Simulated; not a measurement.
# Cu_i (void) in AlN (F-43m): charge-transition levels and formation energies

Wanted: the transition levels of a interstitial in AlN (F-43m), from a cell of 54 host atoms with 1 Cu put in.

Method: place-levels on r2SCAN runs: charge-transition levels and formation energies with image-charge correction and potential alignment at the atomic sites; PAW set soft_1.

**1. The starting structure**

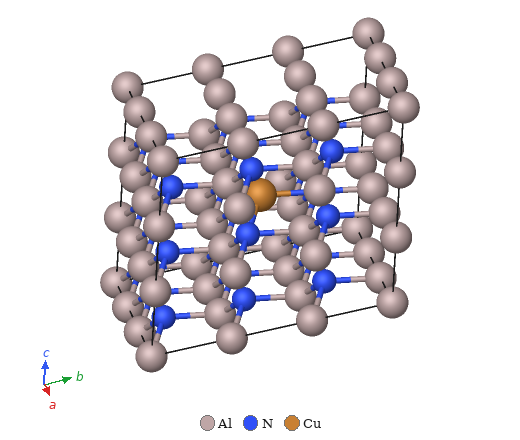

Start, viewed slightly off an axis; aluminium light grey, nitrogen blue, copper orange. Bonds to atoms that aren't drawn are left out. Some periodic images of atoms are drawn too.

The cell holds 55 atoms: 27 Al, 27 N and 1 Cu. Its edges and angles: a = 9.269 Å, b = 9.269 Å, c = 9.269 Å, α = 60.0°, β = 60.0°, γ = 60.0°. It derives from AlN (space group F-43m). Nearest the centre at fractional (0.167, 0.833, 0.833): Cu55 at 0.00 Å, N18 at 1.89 Å, N36 at 1.89 Å, N14 at 1.89 Å, N6 at 1.89 Å, Al35 at 2.18 Å, Al31 at 2.18 Å, Al23 at 2.18 Å.

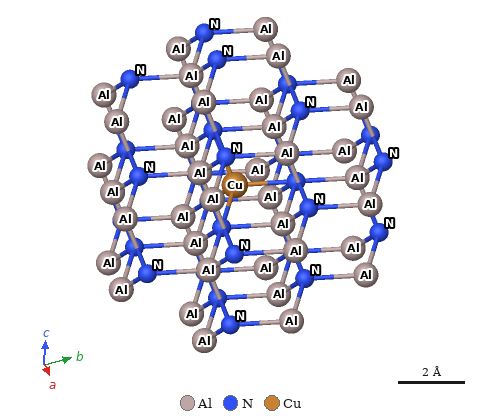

The atoms within 5 Å of the centre.

Coordinates:

```xyz
55
Lattice="0.0000 6.5542 6.5542 6.5542 0.0000 6.5542 6.5542 6.5542 0.0000" Properties=species:S:1:pos:R:3 pbc="T T T"
Al    0.0000    0.0000    0.0000
N     1.0924    1.0924    1.0924
Al    2.1847    2.1847    0.0000
N     3.2771    3.2771    1.0924
Al    4.3695    4.3695    0.0000
N     5.4618    5.4618    1.0924
Al    2.1847    0.0000    2.1847
N     3.2771    1.0924    3.2771
Al    4.3695    2.1847    2.1847
N     5.4618    3.2771    3.2771
Al    6.5542    4.3695    2.1847
N     7.6466    5.4618    3.2771
Al    4.3695    0.0000    4.3695
N     5.4618    1.0924    5.4618
Al    6.5542    2.1847    4.3695
N     7.6466    3.2771    5.4618
Al    8.7389    4.3695    4.3695
N     9.8313    5.4618    5.4618
Al    0.0000    2.1847    2.1847
N     1.0924    3.2771    3.2771
Al    2.1847    4.3695    2.1847
N     3.2771    5.4618    3.2771
Al    4.3695    6.5542    2.1847
N     5.4618    7.6466    3.2771
Al    2.1847    2.1847    4.3695
N     3.2771    3.2771    5.4618
Al    4.3695    4.3695    4.3695
N     5.4618    5.4618    5.4618
Al    6.5542    6.5542    4.3695
N     7.6466    7.6466    5.4618
Al    4.3695    2.1847    6.5542
N     5.4618    3.2771    7.6466
Al    6.5542    4.3695    6.5542
N     7.6466    5.4618    7.6466
Al    8.7389    6.5542    6.5542
N     9.8313    7.6466    7.6466
Al    0.0000    4.3695    4.3695
N     1.0924    5.4618    5.4618
Al    2.1847    6.5542    4.3695
N     3.2771    7.6466    5.4618
Al    4.3695    8.7389    4.3695
N     5.4618    9.8313    5.4618
Al    2.1847    4.3695    6.5542
N     3.2771    5.4618    7.6466
Al    4.3695    6.5542    6.5542
N     5.4618    7.6466    7.6466
Al    6.5542    8.7389    6.5542
N     7.6466    9.8313    7.6466
Al    4.3695    4.3695    8.7389
N     5.4618    5.4618    9.8313
Al    6.5542    6.5542    8.7389
N     7.6466    7.6466    9.8313
Al    8.7389    8.7389    8.7389
N     9.8313    9.8313    9.8313
Cu   10.9236    6.5542    6.5542
```

Known beforehand: the electronic dielectric constant, 4.64, and the static one, 8.51, computed on the host (DFPT, PBEsol, on the r2SCAN cell), and a cell off the functional's own equilibrium shifts the ionic part.

The cell's shortest repeat is 9.3 Å.

**2. The runs of each charge state**

A transition level is the Fermi level at which two charge states cost the same, so each charge needs its own total energy, at its own relaxed structure.

Random displacements of about 0.05 Å break the site symmetry at the start, so that the relaxation can reach a distorted minimum if there is one. Forces are taken at one point at (¼, ¼, ¼). The cell holds 1 electron fewer than the neutral one, with a uniform background that keeps it neutral on the whole.

The sampling was tested on the host first: at the k-points planned (1x1x1 shifted 0.25 0.25 0.25) its energy lies 0.045 eV an atom from the dense-mesh value, so the final energies take a denser sampling.

One state's input; the others differ in charge, spin, start and seed, and in occupations where the table says so.

Input file qp1.relax/input.yaml:

```yaml
crystal:
  lattice:
    - [0.0, 2.18472995, 2.18472995]
    - [2.18472995, 0.0, 2.18472995]
    - [2.18472995, 2.18472995, 0.0]
  atoms:
    - { symbol: Al, position: [0.0, 0.0, 0.0] }
    - { symbol: "N", position: [0.25, 0.25, 0.25] }
  supercell: [3, 3, 3]
  defects:
    - { interstitial: { symbol: Cu, position: [0.166667, 0.833333, 0.833333] } }
total_charge: 1
basis:
  ecutwfc: 500
  xc_grid: 2
hamiltonian:
  xc: r2scan
  pseudopotentials: { kind: paw, paw: { folder: soft_1 } }
kpoints:
  mp_grid: { grid: [1, 1, 1], shift: [0.25, 0.25, 0.25] }
scf:
  occupations: { method: fixed }
  max_iter: 80
output:
  forces: true
  charged_corrections: { epsilon: 4.64, static_epsilon: 8.51 }
relax:
  f_tol: 0.02
  max_steps: 80
  random_displacement: { amplitude: 0.05, seed: 8092 }
checkpoint:
  write: "../qp1.relax.run"
  compress: false
  write_wavefunctions: true
  write_every: 100000
```

Launch:

```
dft run input.yaml --threads 4 --pin off --max-ram 7536MiB --backend cpu --events-out ev --progress --plain --runs-dir out
```

The relaxed structure is kept and the sampling changed to a 2×2×2 shifted mesh.

The run of this state that the levels use, under r2SCAN:

Input file qp1.point/input.yaml:

```yaml
crystal:
  checkpoint: "../qp1.relax.run"
  host: checkpoint
total_charge: 1
basis:
  ecutwfc: 500
  xc_grid: 2
hamiltonian:
  xc: r2scan
  pseudopotentials: { kind: paw, paw: { folder: soft_1 } }
kpoints:
  mp_grid: { grid: [2, 2, 2], shift: [0.5, 0.5, 0.5] }
scf:
  occupations: { method: fermi_dirac, width: 0.01 }
  max_iter: 80
output:
  forces: true
  eigenvalues: true
  charged_corrections:
    epsilon: 4.64
    static_epsilon: 8.51
    defect_position: [0.166667, 0.833333, 0.833333]
  eigenstates: { localisation: true }
  populations: true
  band_densities: [{ bands: [v1, v1] }, { bands: [c1, c1] }]
  write_density: true
  write_potential: true
  volumetric_format: npy
checkpoint:
  read: "../qp1.relax.run"
  write: "../qp1.point.run"
  compress: false
  write_wavefunctions: false
  write_every: 100000
```

Relaxations under r2SCAN at one point at (¼, ¼, ¼); times on 4 threads of Arm Neoverse V1, shared host:

```
charge  moment (μB)  occupations    outcome  steps  largest displacement against the far atoms (Å)     time
     0            1        fixed  converged      9                                            0.14  3.3 min
    +1            0        fixed  converged      7                                            0.13     76 s
    +2            1        fixed  converged      8                                            0.17  3.4 min
```

Single points under r2SCAN at a 2×2×2 shifted mesh; times on 4 threads of Arm Neoverse V1, shared host:

```
charge  moment (μB)  occupations    outcome     time
     0            1  fermi-dirac  converged  2.4 min
    +1            0  fermi-dirac  converged     54 s
    +2            1  fermi-dirac  converged  2.3 min
```

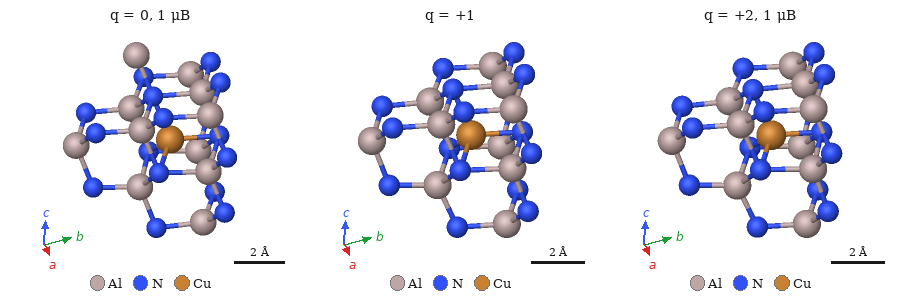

The structures near the centre after relaxation with r2SCAN, by charge.

Distances (Å) from Cu55 to the nearest atoms after relaxation with r2SCAN:

```
charge  moment (μB)      1.      2.      3.      4.       5.       6.
     0            1  N 1.94  N 1.99  N 1.99  N 1.99  Al 2.28  Al 2.28
    +1            0  N 1.95  N 1.95  N 1.95  N 1.95  Al 2.31  Al 2.31
    +2            1  N 1.90  N 1.93  N 1.93  N 1.95  Al 2.34  Al 2.34
```

**3. Placing the levels, r2SCAN**

A charged cell interacts with its images and the background, and its potential has another zero than the host's. place-levels removes the first by a point-charge model, screened by the static dielectric constant since the ions have relaxed around the charge, and the second by comparing potentials at atoms far from the defect.

The host is a run of the defect-free crystal in the same cutoffs, grids and k-points, so that basis and sampling errors cancel in part in the differences. The host is run in a cell of 2 atoms on a matching mesh. Its band edges are searched through the zone by a band path, so the gap is smaller than, or equal to, that on the mesh. Chemical potentials are energies per atom of Cu (fcc), run with the same functional and cutoff.

Input file levels.point.yaml:

```yaml
host:
  run: host.point.run
states: [q0_M1.point.run, qp1.point.run, qp2_M1.point.run]
geometry_from:
  q0_M1.point.run: q0_M1.relax.run
  qp1.point.run: qp1.relax.run
  qp2_M1.point.run: qp2_M1.relax.run
  host.point.run: host.relax.run
chemical_potentials:
  Cu:
    energy: -6631.253193
    dataset: "<sha256 of the dataset>"
epsilon: 4.64
static_epsilon: 8.51
vertical:
  - { from: qp1.point.run, to: qp1.point_neutral.run }
  - { from: qp2_M1.point.run, to: qp2_M1.point_neutral.run }
```

Launch:

```
dft place-levels levels.point.yaml -- --threads 4 --pin off --max-ram 7536MiB
```

Numbers of over 12 decimals in the logs are rounded to 6 here.

Log:

```text
[... repeated set-up lines and file paths are left out, and long positions are rounded to six places ...]
(+2/+1) 0.000 eV above the valence edge (-0.408 eV without the band-filling correction), 3.918 eV under the conduction edge
(+1/0) 4.359 eV above the valence edge, in the conduction band
formation energy of charge +2: +2.603 eV with the Fermi level at the valence edge
formation energy of charge +1: +2.603 eV with the Fermi level at the valence edge
formation energy of charge 0: +6.962 eV with the Fermi level at the valence edge
vertical +1 to 0: no energy, since no alignment is typed
  the change from vertical[0].from (qp1.point.run) to vertical[0].to (qp1.point_neutral.run): by its potential at epsilon 4.64 it stands at 0.048 0.716 0.715, with an rms radius of about 5.0 Å (2.9 2.9 2.9 Å across the planes of the cell's vectors); [...]
vertical +2 to 0: no energy, since no alignment is typed
  the change from vertical[1].from (qp2_M1.point.run) to vertical[1].to (qp2_M1.point_neutral.run): by its spins about the atoms it stands at 0.145 0.804 0.803, with an rms radius of about 0.7 Å (0.7 0.0 0.0 Å across the planes of the cell's vectors); [...]
  edges by r2scan, gap 3.918 eV; the host is sampled to repeats of 18.54 Å
  the defect's cells are sampled to repeats of 18.54 Å, like sampling
  charge +2: -31709.4775 eV with its correction of +1.923 eV, at epsilon 8.51, aligned at sites: +0.3697 eV, mean over 24 atomic sites at or beyond 4.63 Å from the defect at [0.1667, 0.8333, 0.8333], with +0.000000 for the charge's moments and without [...]
  charge +1: -31703.1850 eV with its correction of +0.701 eV, at epsilon 8.51, aligned at sites: +0.4054 eV, mean over 24 atomic sites at or beyond 4.63 Å from the defect at [0.1667, 0.8333, 0.8333], with +0.000000 for the charge's moments and without [...]
  charge 0: +0.000 eV for its dipole among its images, +0.000 omitted
  of states[2] (qp2_M1.point.run): a band-filling correction moves a carrier to the host's band edge, which changes its energy by -0.408 eV; [...]
  of states[1] (qp1.point.run): how wide its charge is, is not read beside other atoms or cores, and a band state would take no correction. [...]
  of states[0] (q0_M1.point.run): stability_check_not_made
  of vertical[0].from (qp1.point.run): it parts from the run at its places by a charge that spreads by about 2.9 Å along one vector (1.3 Å or more is wide), by its potential at epsilon 4.64, taken for that of held ions (one typed too small widens it), where [...]
  of vertical[0].to (qp1.point_neutral.run): its moments are held at its close (magnetization.spin_locking), by a field of 0.277 eV a Bohr magneton, and its energy and levels are of the state that this holds: a run that lets them go can end lower; [...]
  of vertical[1].from (qp2_M1.point.run): stability_check_not_made
  vertical[1].to (qp2_M1.point_neutral.run): levels filled in part (TS 0.001 eV): its energy is of no whole electron's
  of vertical[1].to (qp2_M1.point_neutral.run): it set out from the moments of a save, which an earlier run chose (saved_moments_taken); [...]
```

It took 0.36 s on 4 threads of Arm Neoverse V1, shared host.

Levels between the charges placed, in eV above the valence top:

```
        gap (eV)  (+2/+1)  (+1/0)
r2SCAN      3.92     0.00    4.36
```

Corrections by state:

```
charge  moment (μB)  image terms and alignment (eV)  band filling (eV)  ε used  over the lowest of its charge, as the program ranks them, band filling apart (eV)
    +2          1.0                           1.923             -0.408    8.51                                                                              0.000
    +1          0.0                           0.701                  -    8.51                                                                              0.000
     0          1.0                           0.000                  -       -                                                                              0.000
```

The charged structures listed were also run neutral, and place-levels reads from each pair, by the potential or the spins, how wide the charge is by which they differ; that can be the carrier of either run.

```
charge  rms radius (Å)  spread where it is widest against the cell (Å)  wide from (Å)  reading
    +2             0.7                                            0.73           1.31   narrow
    +1             5.0                                            2.89           1.31     wide
```

The neutral runs of these pairs need not share the spin of the lowest neutral state, and very wide values only mean spread over the cell.

From the program's caveats on the states, each cut to its opening words:

- charge +2 (1 μB): a band-filling correction moves a carrier to the host's band edge, which changes its energy by -0.408 eV
- charge +2 (1 μB): its alignment with the host at atomic sites is doubtful: the mean over the far sites moves by -0.1028 eV from their farther parts to their nearer, more than [...]
- charge +2 (1 μB), 0 (1 μB): flagged: stability check not made
- charge +1: how wide its charge is, is not read beside other atoms or cores, and a band state would take no correction

Chemical potentials of the elements' reference phases, run alike. Formation energy by charge state (elemental references; gap 3.92 eV):

```
charge  at valence top (eV)  at conduction bottom (eV)  correction included (eV)
    +2                 2.60                      10.44                      1.51
    +1                 2.60                       6.52                      0.70
     0                 6.96                       6.96                      0.00
```

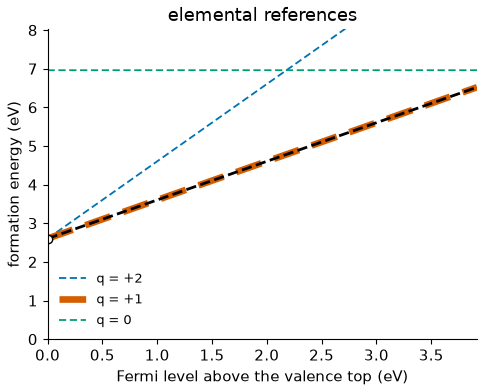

Formation energy against Fermi level; the thick line follows the lowest charge state and circles mark the transition levels.

**4. Effect of the sampling**

The relaxations' own energies give the levels at their sampling, for comparison.

Input file levels.relax_mesh.yaml:

```yaml
host:
  run: host.relax.run
states: [q0_M1.relax.run, qp1.relax.run, qp2_M1.relax.run]
chemical_potentials:
  Cu:
    energy: -6631.253193
    dataset: "<sha256 of the dataset>"
```

Launch:

```
dft place-levels levels.relax_mesh.yaml -- --threads 4 --pin off --max-ram 7536MiB
```

Log:

```text
[...]
(+1/0) 4.306 eV above the valence edge (+4.501 eV without the band-filling correction), in the conduction band
formation energy of charge +2: +2.656 eV with the Fermi level at the valence edge
formation energy of charge +1: +2.656 eV with the Fermi level at the valence edge
formation energy of charge 0: +6.962 eV with the Fermi level at the valence edge
  edges by r2scan, gap 3.870 eV; the host is sampled to repeats of 9.27 Å
[... the lines on each state left out ...]
```

Elapsed: 0.11 s, on 4 threads.

Levels between neighbouring charges, in eV above the valence top:

```
                        gap (eV)  (+2/+1)  (+1/0)
one point at (¼, ¼, ¼)      3.87     0.00    4.31
  a 2×2×2 shifted mesh      3.92     0.00    4.36
```

Going from one point at (¼, ¼, ¼) to a 2×2×2 shifted mesh moves formation energies against the elements by up to 0.05 eV; band-filling terms, which differ between samplings, are in these energies.

**5. Summary of results**

| Property | Result |
| --- | --- |
| gap of the host | 3.92 eV (r2SCAN) |
| level (plus 2/plus 1) | 0.00 eV above the valence top (-0.41 eV above the valence top without the band-filling term) |
| level (plus 1/0) | 4.36 eV above the valence top, past the conduction bottom |
| lowest of the charges placed, just above the valence top (0.02 eV) | +1 |
| lowest of the charges placed, just below the conduction bottom (0.02 eV) | +1 |
| lowest formation energy at mid-gap of the charges run, elemental references | 4.56 eV |
| standing of these levels | doubtful, see below |

In words: Of the charges placed (0, +1 and +2), +1 is the lowest from 0.02 eV above the valence top to 0.02 eV below the conduction bottom, a gap of 3.92 eV. A neutral run at a charged structure lies 0.21 eV below the neutral state placed. Unless it holds a band carrier, charge 0 isn't at its lowest here, and with that energy the steps would read (+1/0) 4.15 eV, which can change which charges are lowest. Charges below 0 were not placed, so these runs say nothing of levels that involve them. States placed: +2 at 1 μB; +1 at 0 μB; 0 at 1 μB. Other spin states or structures, where not listed, weren't placed. The program finds carriers beyond a band edge of the host and adds a band-filling term at charge +2 (-0.41 eV); steps to such a charge show no bound level, and a defect level inside a band would be read the same way. Corrections reach 1.9 eV, so the cell is small for these charges and their levels are rough. Cu is taken at its element; compounds, which aren't counted here, bound the chemical potentials and would shift these formation energies. Going from one point at (¼, ¼, ¼) to a 2×2×2 shifted mesh moves formation energies against the elements by up to 0.05 eV; band-filling terms, which differ between samplings, are in these energies. The program doubts the alignment of potentials for at least one state, a sign that the cell is small. Keep in mind: r2SCAN makes the gap too small and tends to spread out bound carriers; where a gas molecule sets a chemical potential or the host's formation energy, its binding is uncorrected; force components of up to 0.60 eV/Å remain in a run at the final settings.

[Logs are printed without paths, hosts, clocks, repeated set-up lines and the standing remarks that a program may print on its own settings, such as how far it seeks lower states.]

[Hosts, paths, dates, database ids (printed as entryN), source tags and the programs' standing remarks are cut or masked in the printed files.]

[Where a table of states has a column of steps, it counts the stored structures, which are thinned; the runs took as many ionic steps or more.]

[A defect's name tells the site on which it was built; relaxed atoms can leave that site.]

[For some hosts the program warned that the k-mesh of the response run may be too coarse for force constants and the static dielectric constant; such warnings are not shown here.]
